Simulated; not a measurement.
**GeO₂ (triplet): wave-function methods side by side, cc-pVDZ**

How much of the correlation energy of GeO₂ (triplet) does each wave-function method recover here?

Method: cc-pVDZ, core rule «outside noble gas», up to 16 orbitals frozen; program: unnamed code, Gaussian basis.

Plan: UHF; CCSD(T) on ROHF; CCSD(T) on UHF; BCCD(T) on ROHF; CISD; CCSDT(Q) on ROHF; CCSDT(Q) on UHF.

28 further runs of the same task are left out: 12 for a known fault of the program, 2 that didn't finish, 14 set aside as unsound or not needed.

## Step 1: What is computed

The geometry is a PBE0/def2-TZVP stationary point (not a proven minimum) of the parent state, kept for this charge and spin. No spin-orbit coupling is included. The filled d shell of Ge may be among the frozen orbitals whatever the setting's name suggests; the logs give the count.

3 atoms, charge 0, spin multiplicity 3.

Atoms are counted from 1 here; the program's logs count them from 0.

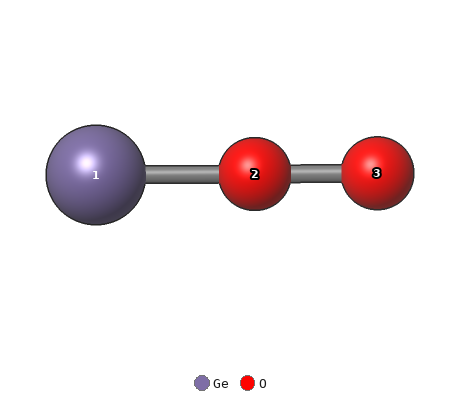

The structure; germanium purple, oxygen red; atoms are numbered from 1 in the order of the file.

As a file:

```xyz
3

Ge    0.00000    0.00000    1.54590
O     0.00000    0.00000   -0.12710
O     0.00000    0.00000   -1.41880
```

In the tables R marks a restricted open-shell determinant and U an unrestricted one; energies count from the table's Hartree-Fock row.

## Step 2: UHF

File in.yaml:

```yaml
crystal:
  periodic: [false, false, false]
  atoms:
    - {symbol: Ge, position_ang: [0.000000, 0.000000, 1.545900]}
    - {symbol: O, position_ang: [0.000000, 0.000000, -0.127100]}
    - {symbol: O, position_ang: [0.000000, 0.000000, -1.418800]}
basis:
  gaussian: {orbitals: cc-pVDZ}
magnetization: {spin_polarized: true, initial_magnetization: 2}
hamiltonian: {xc: hf}
output: {orbitals: {seedname: orbitals}}
```

Run with:

```
dft run in.yaml --threads 1 --pin off --events-out ev --progress --plain --max-ram 2393MiB
```

The program printed:

```text
Functional definition: HF
  name "HF"
  cite "Fock, Z. Phys. 61, 126 (1930) doi:10.1007/BF01340294"
  parent pbe
  exchange = exact_x
  correlation = 0
591 factors; integrals over basis functions are off by at most 1.0e-3 eV
mean field evaluation 1: about -60540.8222 eV, gradient 1.3e1 eV
mean field evaluation 2: about -60540.8810 eV, gradient 1.3e1 eV
mean field evaluation 4: about -60542.1346 eV, gradient 2.6e0 eV
mean field evaluation 8: about -60542.2955 eV, gradient 5.2e-1 eV
mean field evaluation 16: about -60542.3027 eV, gradient 1.2e-2 eV
mean field evaluation 32: about -60542.4217 eV, gradient 2.0e-1 eV
mean field evaluation 64: about -60541.3344 eV, gradient 1.4e1 eV
mean field evaluation 96: about -60539.4611 eV, gradient 1.7e1 eV
mean field evaluation 128: about -60542.0975 eV, gradient 5.1e0 eV
mean field evaluation 160: about -60542.3027 eV, gradient 3.1e-3 eV
mean field -60542.42414788 eV, -2224.8930503055 hartree, gradient 4.4e-6 eV, S^2 2.023853; 3 other end points of the search recorded, 0 dependent functions left out
reference -60542.42414788 eV, -2224.8930503055 hartree; 25, 23 occupied and 30, 32 virtual orbitals, 591 factors
Total energy: -60542.42414788 eV, -2224.8930503055 hartree
```

Run time: 3.3 s. Hardware: 1 thread of Arm Neoverse V2, shared host.

From the report: ⟨S²⟩ of the determinant 2.024 (pure triplet: 2.00).

## Step 3: CCSD(T) on ROHF

in.yaml, as its differences from that of step 2:

```diff
@@ -8,4 +8,3 @@
   gaussian: {orbitals: cc-pVDZ}
-magnetization: {spin_polarized: true, initial_magnetization: 2}
-hamiltonian: {xc: hf}
-output: {orbitals: {seedname: orbitals}}
+magnetization: {spin_polarized: false, initial_magnetization: 2}
+correlation: {method: ccsd_t, electrons: outside_noble_gas}
```

Launched as before.

The program printed, cut to the lines that bear on the results:

```text
Functional definition: HF
  name "HF"
  cite "Fock, Z. Phys. 61, 126 (1930) doi:10.1007/BF01340294"
  parent pbe
[...]
591 factors; integrals over basis functions are off by at most 1.0e-3 eV
[...]
mean field -60542.16054126 eV, -2224.8833629410 hartree, gradient 8.0e-7 eV, S^2 2.000000; 13 other end points of the search recorded, 0 dependent functions left out
[...]
determinant -60542.16054126 eV, -2224.8833629410 hartree, with singles and doubles -60553.61583644 eV, -2225.3043372740 hartree
determinant -60542.05538725 eV, -2224.8794986025 hartree, with singles and doubles -60553.43072337 eV, -2225.2975344944 hartree
determinant -60536.83358841 eV, -2224.6876010347 hartree, with singles and doubles -60549.36730140 eV, -2225.1482064911 hartree
determinant -60542.16054126 eV, -2224.8833629410 hartree, with singles and doubles -60553.62269672 eV, -2225.3045893847 hartree
determinant -60542.05538725 eV, -2224.8794986025 hartree, with singles and doubles -60553.43508217 eV, -2225.2976946771 hartree
[...]
16 core orbitals not correlated: weight in the atoms' cores, before any rotation towards them, 0.960 or more for the frozen orbitals, at most 0.034 for the correlated occupied ones
reference -60542.16054126 eV, -2224.8833629410 hartree; 9, 7 occupied and 30, 32 virtual orbitals, 591 factors
second order -10.60501561 eV of doubles, -0.16271843 eV of singles
cycle   1  -11.46215226 eV  change    3.2e-6 eV  update   2.3e-6
perturbative correction -0.34389693 eV, -0.0126379792 hartree
Total energy: -60553.96659046 eV, -2225.3172272465 hartree
```

Run time: 16 s. Hardware: 1 thread of Arm Neoverse V2, shared host.

From the report: correlation -11.8060 eV; T1 0.038; largest double amplitude 0.08.

## Step 4: CCSD(T) on UHF

in.yaml, as its differences from that of step 3:

```diff
@@ -8,3 +8,3 @@
   gaussian: {orbitals: cc-pVDZ}
-magnetization: {spin_polarized: false, initial_magnetization: 2}
+magnetization: {spin_polarized: true, initial_magnetization: 2}
 correlation: {method: ccsd_t, electrons: outside_noble_gas}
```

The command is unchanged.

The program printed, cut to the lines that bear on the results:

```text
Functional definition: HF
  name "HF"
  cite "Fock, Z. Phys. 61, 126 (1930) doi:10.1007/BF01340294"
  parent pbe
[...]
591 factors; integrals over basis functions are off by at most 1.0e-3 eV
[...]
mean field -60542.42414788 eV, -2224.8930503055 hartree, gradient 2.2e-6 eV, S^2 2.023853; 11 other end points of the search recorded, 0 dependent functions left out
determinant -60542.42414788 eV, -2224.8930503055 hartree, with singles and doubles -60553.62497804 eV, -2225.3046732218 hartree
determinant -60542.30273512 eV, -2224.8885884688 hartree, with singles and doubles -60553.43706297 eV, -2225.2977674705 hartree
determinant -60542.42414788 eV, -2224.8930503055 hartree, with singles and doubles -60553.63237501 eV, -2225.3049450554 hartree
determinant -60542.30273512 eV, -2224.8885884688 hartree, with singles and doubles -60553.44229031 eV, -2225.2979595714 hartree
16 core orbitals not correlated: weight in the atoms' cores, before any rotation towards them, 0.956 or more for the frozen orbitals, at most 0.038 for the correlated occupied ones
reference -60542.42414788 eV, -2224.8930503055 hartree; 9, 7 occupied and 30, 32 virtual orbitals, 591 factors
second order -10.48491141 eV of doubles, -0.00000000 eV of singles
cycle   1  -11.20822544 eV  change    1.7e-6 eV  update   2.2e-6
perturbative correction -0.33696394 eV, -0.0123831962 hartree
Total energy: -60553.96933726 eV, -2225.3173281896 hartree
```

It took 14 s on 1 thread of Arm Neoverse V2, shared host.

From the report: ⟨S²⟩ of the determinant 2.024 (pure triplet: 2.00); correlation -11.5452 eV; T1 0.035; largest double amplitude 0.08.

## Step 5: BCCD(T) on ROHF

in.yaml, as its differences from that of step 4:

```diff
@@ -8,3 +8,3 @@
   gaussian: {orbitals: cc-pVDZ}
-magnetization: {spin_polarized: true, initial_magnetization: 2}
-correlation: {method: ccsd_t, electrons: outside_noble_gas}
+magnetization: {spin_polarized: false, initial_magnetization: 2}
+correlation: {method: bccd_t, electrons: outside_noble_gas}
```

Launched as before.

The program printed, cut to the lines that bear on the results:

```text
Functional definition: HF
  name "HF"
  cite "Fock, Z. Phys. 61, 126 (1930) doi:10.1007/BF01340294"
  parent pbe
[...]
591 factors; integrals over basis functions are off by at most 1.0e-3 eV
[...]
mean field -60542.16054126 eV, -2224.8833629410 hartree, gradient 8.0e-7 eV, S^2 2.000000; 13 other end points of the search recorded, 0 dependent functions left out
[...]
determinant -60542.16054126 eV, -2224.8833629410 hartree, with singles and doubles -60553.61583644 eV, -2225.3043372740 hartree
determinant -60542.05538725 eV, -2224.8794986025 hartree, with singles and doubles -60553.43072337 eV, -2225.2975344944 hartree
determinant -60536.83358841 eV, -2224.6876010347 hartree, with singles and doubles -60549.36730140 eV, -2225.1482064911 hartree
determinant -60542.16054126 eV, -2224.8833629410 hartree, with singles and doubles -60553.62269672 eV, -2225.3045893847 hartree
determinant -60542.05538725 eV, -2224.8794986025 hartree, with singles and doubles -60553.43508217 eV, -2225.2976946771 hartree
[...]
16 core orbitals not correlated: weight in the atoms' cores, before any rotation towards them, 0.960 or more for the frozen orbitals, at most 0.034 for the correlated occupied ones
reference -60542.16054126 eV, -2224.8833629410 hartree; 9, 7 occupied and 30, 32 virtual orbitals, 591 factors
second order -10.60501561 eV of doubles, -0.16271843 eV of singles
cycle   1  -11.39485621 eV  change    6.7e-2 eV  update   2.4e-2
[...]
cycle  10  -11.41365865 eV  change    1.6e-5 eV  update   1.8e-5
perturbative correction -0.39781849 eV, -0.0146195598 hartree
Total energy: -60553.97201840 eV, -2225.3174267197 hartree
```

Wall time 17 s (1 thread of Arm Neoverse V2, shared host).

From the report: correlation -11.8115 eV; largest double amplitude 0.08.

## Step 6: CISD

in.yaml, as its differences from that of step 5:

```diff
@@ -9,2 +9,2 @@
 magnetization: {spin_polarized: false, initial_magnetization: 2}
-correlation: {method: bccd_t, electrons: outside_noble_gas}
+correlation: {active_space: {ras: {orbitals: [7, 2, 30], electrons: 16, max_holes: 2, max_particles: 2}, fixed_orbitals: true}}
```

Launched as before.

The program printed, cut to the lines that bear on the results:

```text
Functional definition: HF
  name "HF"
  cite "Fock, Z. Phys. 61, 126 (1930) doi:10.1007/BF01340294"
  parent pbe
[...]
591 factors; integrals over basis functions are off by at most 1.0e-3 eV
[...]
mean field -60542.16054126 eV, -2224.8833629410 hartree, gradient 8.0e-7 eV, S^2 2.000000; 13 other end points of the search recorded, 0 dependent functions left out
reference -60542.16054126 eV, -2224.8833629410 hartree; 25, 23 occupied and 30, 32 virtual orbitals, 591 factors
state -60552.39997333 eV, -2225.2596551291 hartree
Total energy: -60552.39997333 eV, -2225.2596551291 hartree
```

It took 10 s on 1 thread of Arm Neoverse V2, shared host.

From the report: 101,311 determinants.

## Step 7: CCSDT(Q) on ROHF

in.yaml, as its differences from that of step 6:

```diff
@@ -9,2 +9,2 @@
 magnetization: {spin_polarized: false, initial_magnetization: 2}
-correlation: {active_space: {ras: {orbitals: [7, 2, 30], electrons: 16, max_holes: 2, max_particles: 2}, fixed_orbitals: true}}
+correlation: {method: ccsdt_q, electrons: outside_noble_gas}
```

The command is unchanged.

The program printed, cut to the lines that bear on the results:

```text
Functional definition: HF
  name "HF"
  cite "Fock, Z. Phys. 61, 126 (1930) doi:10.1007/BF01340294"
  parent pbe
[...]
988 factors; integrals over basis functions are off by at most 1.5e-7 eV
[...]
mean field -60542.16084282 eV, -2224.8833740230 hartree, gradient 3.0e-6 eV, S^2 2.000000; 13 other end points of the search recorded, 0 dependent functions left out
[...]
determinant -60542.16084282 eV, -2224.8833740230 hartree, with singles and doubles -60553.61614553 eV, -2225.3043486329 hartree
determinant -60542.05568763 eV, -2224.8795096412 hartree, with singles and doubles -60553.43103154 eV, -2225.2975458194 hartree
determinant -60536.83388590 eV, -2224.6876119672 hartree, with singles and doubles -60549.36759731 eV, -2225.1482173658 hartree
determinant -60542.16084282 eV, -2224.8833740230 hartree, with singles and doubles -60553.62300564 eV, -2225.3046007373 hartree
determinant -60542.05568763 eV, -2224.8795096412 hartree, with singles and doubles -60553.43539032 eV, -2225.2977060016 hartree
[...]
16 core orbitals not correlated: weight in the atoms' cores, before any rotation towards them, 0.960 or more for the frozen orbitals, at most 0.034 for the correlated occupied ones
reference -60542.16084282 eV, -2224.8833740230 hartree; 9, 7 occupied and 30, 32 virtual orbitals, 988 factors
second order -10.60503900 eV of doubles, -0.16271814 eV of singles
cycle   1  -10.87558360 eV  change   -1.0e-1 eV  update   1.3e-1
[...]
cycle  37  -11.87488724 eV  change    9.9e-7 eV  update   1.6e-6
perturbative correction -0.07593422 eV, -0.0027905310 hartree
Total energy: -60554.11166427 eV, -2225.3225586108 hartree
```

Run time: 93 s. Hardware: 1 thread of Arm Neoverse V2, shared host; peak memory 0.86 GiB.

From the report: correlation -11.9508 eV; T1 0.041; largest double amplitude 0.24.

## Step 8: CCSDT(Q) on UHF

in.yaml, as its differences from that of step 7:

```diff
@@ -8,3 +8,3 @@
   gaussian: {orbitals: cc-pVDZ}
-magnetization: {spin_polarized: false, initial_magnetization: 2}
+magnetization: {spin_polarized: true, initial_magnetization: 2}
 correlation: {method: ccsdt_q, electrons: outside_noble_gas}
```

Launched as before.

The program printed, cut to the lines that bear on the results:

```text
Functional definition: HF
  name "HF"
  cite "Fock, Z. Phys. 61, 126 (1930) doi:10.1007/BF01340294"
  parent pbe
[...]
988 factors; integrals over basis functions are off by at most 1.5e-7 eV
[...]
mean field -60542.42444935 eV, -2224.8930613844 hartree, gradient 1.6e-6 eV, S^2 2.023853; 10 other end points of the search recorded, 0 dependent functions left out
determinant -60542.42444935 eV, -2224.8930613844 hartree, with singles and doubles -60553.62528695 eV, -2225.3046845740 hartree
determinant -60542.30303517 eV, -2224.8885994956 hartree, with singles and doubles -60553.43737123 eV, -2225.2977787986 hartree
determinant -60542.42444935 eV, -2224.8930613844 hartree, with singles and doubles -60553.63268420 eV, -2225.3049564181 hartree
determinant -60542.30303517 eV, -2224.8885994956 hartree, with singles and doubles -60553.44259877 eV, -2225.2979709071 hartree
16 core orbitals not correlated: weight in the atoms' cores, before any rotation towards them, 0.956 or more for the frozen orbitals, at most 0.038 for the correlated occupied ones
reference -60542.42444935 eV, -2224.8930613844 hartree; 9, 7 occupied and 30, 32 virtual orbitals, 988 factors
second order -10.48493344 eV of doubles, -0.00000000 eV of singles
cycle   1  -10.62014109 eV  change   -1.4e-1 eV  update   1.2e-1
[...]
cycle  37  -11.61181602 eV  change    1.4e-6 eV  update   1.7e-6
perturbative correction -0.07798620 eV, -0.0028659399 hartree
Total energy: -60554.11425156 eV, -2225.3226536921 hartree
```

Run time: 81 s. Hardware: 1 thread of Arm Neoverse V2, shared host; peak memory 0.64 GiB.

From the report: ⟨S²⟩ of the determinant 2.024 (pure triplet: 2.00); correlation -11.6898 eV; T1 0.038; largest double amplitude 0.22.

## Step 9: The ladder

No level here is safe as a reference; RCCSDT(Q) serves as a yardstick only. Rows without a time come out of other runs: HF, MP2 and CCSD of CCSD(T), CCSDT of CCSDT(Q).

Differences are taken before rounding.

```csv
method,energy from the lowest ROHF (meV),from RCCSDT(Q) (meV),time
ROHF,0.0,+11951.1,
UHF,-263.6,+11687.5,
RMP2,-10767.7,+1183.4,
UMP2,-10748.5,+1202.6,
RCCSD,-11462.2,+489.0,
UCCSD,-11471.8,+479.3,
RCCSD(T),-11806.0,+145.1,16 s
UCCSD(T),-11808.8,+142.3,14 s
BCCD(T),-11811.5,+139.6,17 s
RCCSDT,-11875.2,+75.9,
UCCSDT,-11875.7,+75.4,
RCCSDT(Q),-11951.1,0,93 s
UCCSDT(Q),-11953.7,-2.6,81 s
```

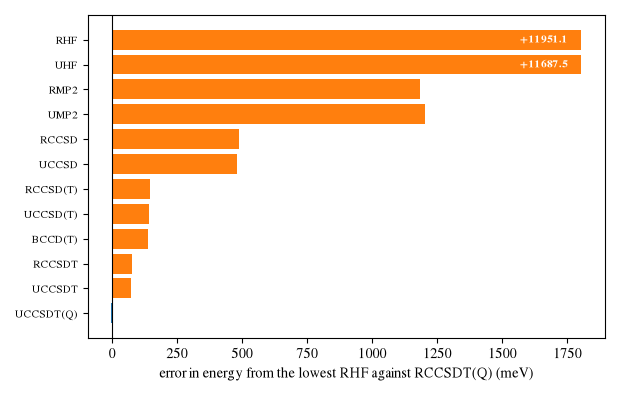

How far each level lands from RCCSDT(Q). Bars with a number in them are cut short.

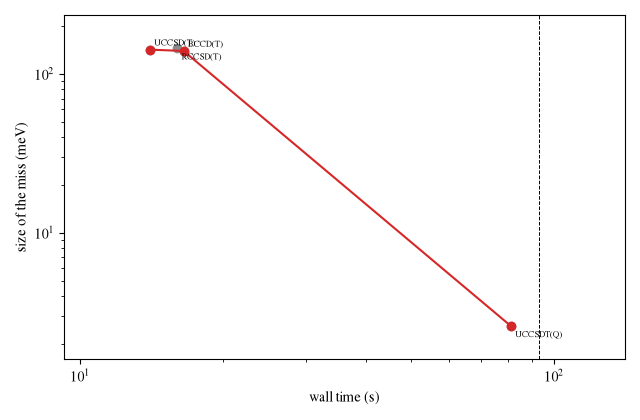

Miss against cost. Red marks the levels that no quicker level drawn beats (of those quicker than the yardstick), and the dashed line is the time of RCCSDT(Q). Times are from a shared host.

Not comparable, so not listed: CISD (they don't share determinant, frozen orbitals or solution with the rows shown, or repeat one).

## Step 10: Results

| quantity | value |
| --- | --- |
| RCCSDT(Q) from the ROHF energy | -11.9511 eV |
| RMP2 from RCCSDT(Q) | +1183.4 meV |
| UMP2 from RCCSDT(Q) | +1202.6 meV |
| RCCSD from RCCSDT(Q) | +489.0 meV |
| RCCSD(T) from RCCSDT(Q) | +145.1 meV |
| UCCSD(T) from RCCSDT(Q) | +142.3 meV |
| UCCSDT(Q) from RCCSDT(Q) | -2.6 meV |
| T1 diagnostic | 0.038 |

**Reading.** RCCSD(T) misses by +145.1 meV, 1.2 % of the correlation energy.
